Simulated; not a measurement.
# How the lattice of TlBi₂ takes up heat

TlBi₂, hexagonal, space group P6/mmm (No. 191), a = 5.636 Å and c = 3.338 Å. The phonons behind the curve were computed with PBEsol by density-functional perturbation theory on 2 × 2 × 4 wavevectors (a plane-wave cutoff of 789 eV and 6 × 6 × 8 k-points).

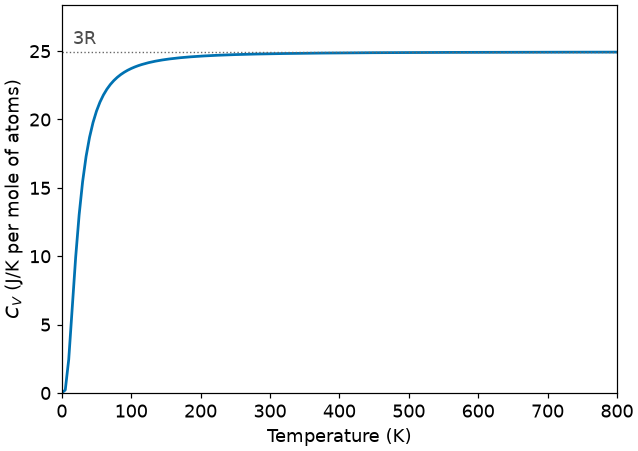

At 300 K the heat capacity is 24.8 J/K per mole of atoms, 99 % of the classical 3R = 24.9. It passes half of the classical value at 24 K. The highest phonon frequency is 85 cm⁻¹, which corresponds to 122 K: far below that temperature the stiffest modes are hardly excited. All of this is harmonic, at constant volume.

Cost of the run (DFPT phonons and electron-phonon coupling, PBEsol, TlBi2, 3 atoms, k-mesh 6×6×8, cutoff 789.1 eV, q-mesh 2×2×4): 5.4 min of wall time on 16 threads of Arm Neoverse V2, shared host.
